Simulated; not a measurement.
# Run report: TaN, single-point calculation

- system: TaN (P6₃/mmc, 4 atoms in the cell)
- method: DFT PBE, scalar-relativistic, plane waves, PAW, no spin polarisation

The structure derives from an entry of the Crystallography Open Database. Figures and captions count atoms from 1; the log counts them from 0 in places.

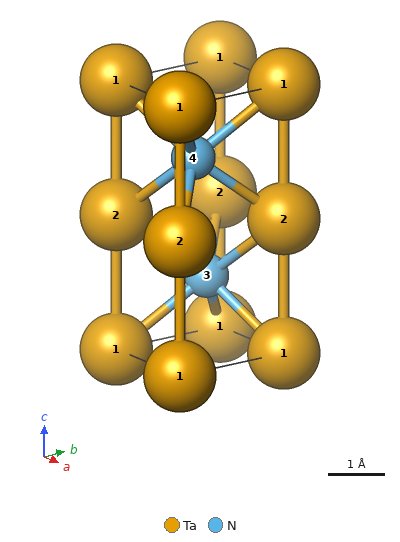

Fig. 1: The structure (ball-and-stick view of the cell of the calculation, seen slightly off an axis; atoms are numbered from 1 in the order of the input).

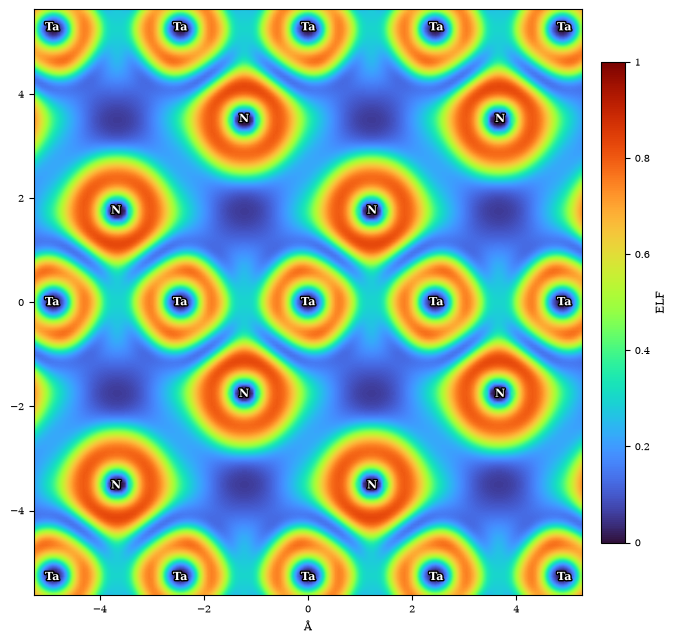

Fig. 2: Electron localisation function on the (110) plane of the conventional cell. Atoms in the plane: Ta and N. Ta–N (2.15 Å): the ELF is about 0.15 at the midpoint; no shared pair; the contact is polar. Ta–Ta (2.46 Å): the ELF is about 0.30 at the midpoint; no localised pair between them. The strong features right at Ta lie inside the PAW spheres (semicore, d or f shells) and say nothing about bonding. In a PAW calculation such maps are meaningful between the atoms, not at the nuclei.

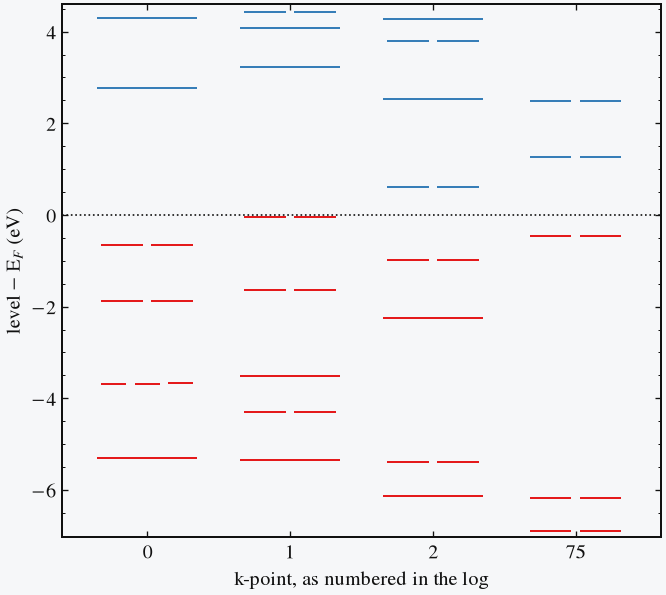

Fig. 3: Kohn–Sham levels near the Fermi level (dotted) at the few k-points that the log prints; levels within 0.02 eV of each other stand side by side. The system is metallic on the full mesh.

These pictures come from the run below.

### Input
```yaml
crystal:
  lattice:
    - [3.048, 0.0, 0.0]
    - [-1.524, 2.6396454307, 0.0]
    - [0.0, 0.0, 4.918]
  atoms:
    - { symbol: Ta, position: [0.0, 0.0, 0.0] }
    - { symbol: Ta, position: [0.0, 0.0, 0.5] }
    - { symbol: "N", position: [0.3333333333, 0.6666666667, 0.25] }
    - { symbol: "N", position: [0.6666666667, 0.3333333333, 0.75] }
basis:
  ecutwfc: 500
  fft_grid_basis: typed
kpoints:
  mp_grid: { grid: [12, 12, 6] }
hamiltonian:
  xc: pbe
  pseudopotentials: { kind: paw }
scf:
  occupations: { method: gaussian, width: 0.05 }
output:
  forces: true
  stress: true
  eigenvalues: true
  bader: true
  write_density: true
  volumetric_format: npy
  elf: true
```

Run as:
```bash
dft run input.yaml --threads 2 --pin off --max-ram 4096MiB --backend cpu --events-out ev --progress --plain --runs-dir out
```

### Output
```
Engine: dft, aarch64-unknown-linux-gnu
Pseudopotentials: kind: paw
Pseudopotential: Ta, paw, valence charge 13, recommended cutoff 420 eV (normal), Ta.paw
Pseudopotential: N, paw, valence charge 5, recommended cutoff 420 eV (normal), N.paw
Functional definition: PBE
  parameter kappa = 0.804
  parameter beta = 0.06672455060314922
  exchange = pbe_x(kappa = kappa, mu = beta*pi^2/3)
  correlation = pbe_c(beta = beta)
Crystal: 4 atoms, lattice volume = 39.568 Å³
Basis set: ecut = 500 eV, 1001 PW (Γ), exchange–correlation on 48×48×72 points (8 copies of the dense FFT grid, shifted against one another)
Bands: 22, of which v1, the nominal top of the filled ones, is band 18 counted from 1 (17 counted from 0)
Symmetry: 24 space group operations
Space group: P63/mmc (ITA 194), of the structure as read, at distance tolerance 3.4e-5 Å
k-points: 76 of 864
Non-local potential: Ta, projectors of the file, l = 0: 3, l = 1: 2, l = 2: 2, l = 3: 1
Non-local potential: N, projectors of the file, l = 0: 2, l = 1: 2, l = 2: 1
PAW form: soft (Blöchl's): semilocal exchange-correlation on the pseudo side does not see the compensation charge
PAW one-centre angular grid: Ta, 590 points (default); XC on 64 Gauss nodes
PAW one-centre angular grid: N, 110 points (default); XC on 64 Gauss nodes
Initial density: superposition of atomic densities (neutral atoms: chi_scale 0, normalization atom), corrected by the library's trained network
Initial wavefunctions: pseudopotential atomic-orbital guess
Functional: x = pbe(κ = 0.804, μ = 0.2195149727645171), c = pbe(β = 0.06672455060314922)
SCF iter   1: F=—  HF=-20633.514083 eV  |F-HF|=—  |Δ(HF+E_count)|=         —  Δρ=1.50e-2  dr2=4.22e-2  ethr=1.77e-3  ⟨swp⟩=6.0  Hψ=16916  notcnv=0  defer=8
automatic band count: the SCF goes on with 26 bands, as 22 were too few: the levels above may hold too much charge
preconditioner: auto → Kerker (q_TF=auto, 2.686 Å⁻¹)  [metal: Δε(μ)=0.014 eV  Ē_g=11.909 eV  σ=0.050 eV  W_gap=0.15  n_scr=10 (ndim 8)  ℏωp=26.4 eV  f_vac=0.000  D(μ)=3.64/eV (n_scr^D=36)]
SCF iter   2: F=—  HF=-20633.507009 eV  |F-HF|=—  |Δ(HF+E_count)|=   7.07e-3  Δρ=8.66e-3  dr2=1.44e-2  ethr=1.17e-4  ⟨swp⟩=1.1  Hψ=2594  notcnv=0  defer=62
SCF iter   3: F=—  HF=-20633.503883 eV  |F-HF|=—  |Δ(HF+E_count)|=   3.13e-3  Δρ=5.67e-4  dr2=4.30e-5  ethr=3.99e-5  ⟨swp⟩=2.5  Hψ=2944  notcnv=0  defer=62
SCF iter   4: F=—  HF=-20633.503959 eV  |F-HF|=—  |Δ(HF+E_count)|=   7.58e-5  Δρ=7.16e-5  dr2=1.36e-6  ethr=1.19e-7  ⟨swp⟩=2.4  Hψ=3009  notcnv=0  defer=62
iter 5 did not close the SCF: its close was put off for the readings that it lacked (scf_convergence_deferred on its scf_iter line)
SCF iter   5: F=-20633.503959 eV  HF=-20633.503959 eV  |F-HF|=1.26e-9  |Δ(HF+E_count)|=   1.90e-7  Δρ=1.62e-5  dr2=7.53e-8  ethr=3.79e-9  ⟨swp⟩=2.2  Hψ=2649  notcnv=0  defer=62
SCF iter   6: F=-20633.503959 eV  HF=-20633.503959 eV  |F-HF|=1.06e-10  |Δ(HF+E_count)|=   1.07e-8  Δρ=2.41e-6  dr2=1.61e-9  ethr=2.09e-10  ⟨swp⟩=6.1  Hψ=7916  notcnv=0
SCF 1 converged in 6 iterations: F = -20633.503959 eV  dr2 = 1.61e-9
  greatest PAW one-centre occupation: 0.999 electrons in one spin orbital (limit 2), on the Ta atom at site 1 (counted from 0), in its partial waves of l = 0
SCF converged after 6 iterations
Free energy (F): -20633.503959 eV
Harris-Foulkes:  -20633.503959 eV  (|F-HF|=1.06e-10)
Internal energy: -20633.499649 eV  (E = F + TS)
E sigma→0 (E₀):  -20633.501804 eV
Entropy (-TS):   -0.004310 eV (-1.078 meV/atom)
Fermi energy:    22.991954 eV
--- Per-component energies (eV) ---
  E_band       = -32.974489
  E_kinetic    = 1021.643707
  E_local      = -1150.258143  (includes V_loc(G=0)·N_el)
  E_nonlocal   = 125.475941
  E_hartree    = 405.904191
  E_xc         = -565.343275
  E_vxc        = -571.970069  (∫ρ·V_xc dr)
  E_paw        = -17052.295687  (= ΣΔE_a)
  E_vpaw       = -269.673773  (= ΣTr[D̂ρ^β])
  E_aug_tail   = 0.000238  (compensation charges beyond the density's cutoff)
  E_ewald      = -3418.626619
  E_smearing   = -0.004310  (= −TS)
  E_closure    = 0.000000  (closes the sum)
  Σ components = -20633.503959   (vs F -20633.503959, Δ=0.00e0)
--- Forces (eV/Å), atoms counted from 1 ---
  atom   1  Ta    -0.00000000     0.00000000     0.00000000
  atom   2  Ta    -0.00000000     0.00000000     0.00000000
  atom   3  N     -0.00000000    -0.00000000    -0.00000000
  atom   4  N      0.00000000     0.00000000     0.00000000
  max |Σ_I F_I| component: 5.55e-17 eV/Å
--- Stress (GPa, compression-positive) ---
       31.604484       0.000000      -0.000000
        0.000000      31.604484       0.000000
       -0.000000       0.000000     115.556528
  P = ⅓ Tr σ = 59.5885 GPa (595.885 kbar)
--- Band table (eV; the first three rows and the last of 76) ---
  k-point 0: bands = ["-45.9040", "-45.5986", "-14.1984", "-12.3371", "-12.3371", "-11.9618", "-11.9618", "-11.1472", "3.9825", "7.3525", "12.8319", "15.0629", "15.0629", "17.6842", "19.3092", "19.3092", "19.3286", "21.1111", "21.1111", "22.3445", "22.3445", "25.7527", "27.2958", "28.0160", "28.0160", "29.6114"]
  k-point 1: bands = ["-45.8839", "-45.6194", "-14.0237", "-12.3130", "-12.3130", "-11.9880", "-11.9880", "-11.3912", "4.1811", "7.0332", "13.2584", "15.2408", "15.2408", "17.6355", "18.6957", "18.6957", "19.4710", "21.3456", "21.3456", "22.9541", "22.9541", "26.2179", "27.0777", "27.4207", "27.4207", "29.0654"]
  k-point 2: bands = ["-45.8288", "-45.6760", "-13.5295", "-12.2464", "-12.2464", "-12.0588", "-12.0588", "-12.0207", "4.7173", "6.3001", "14.2983", "15.7581", "15.7581", "16.8487", "17.6006", "17.6006", "20.7327", "22.0191", "22.0191", "23.5939", "23.5939", "25.5218", "26.7892", "26.7892", "27.2685", "28.5789"]
  k-point 75: bands = ["-45.6946", "-45.6946", "-12.7447", "-12.7447", "-12.7028", "-12.7028", "-12.6023", "-12.6023", "6.2976", "6.2976", "14.5819", "14.5819", "16.0872", "16.0872", "16.8154", "16.8154", "22.5349", "22.5349", "24.2632", "24.2632", "25.4861", "25.4861", "27.9558", "27.9558", "31.4236", "31.4236"]
--- Bader charges: 4 sites ---
  site symbol  charge [e]  shift [e]
     0     Ta      1.7396     0.0012
     1     Ta      1.7396     0.0012
     2      N     -1.7395     0.0012
     3      N     -1.7396     0.0012
  estimated error of the sums over rays = 5.8e-4 e
```

### Results in brief

| quantity | value |
| --- | --- |
| outcome | converged |
| space group (tolerance 0.01 Å) | P6₃/mmc (194) |
| electrons treated | 36 |
| free energy | −20633.5040 eV |
| Fermi energy | 22.992 eV |
| gap on the k-point mesh | none (metallic) |
| pressure | 59.59 GPa |
| largest force (length of the vector) | under 0.001 eV/Å |
| hardware | 2 threads of Arm Neoverse N1, 98 GiB of memory available, shared host |
| wall time | 41 s (CPU time 81 s) |
| peak memory | 0.37 GiB |

Spin–orbit coupling is left out, which matters for Ta.
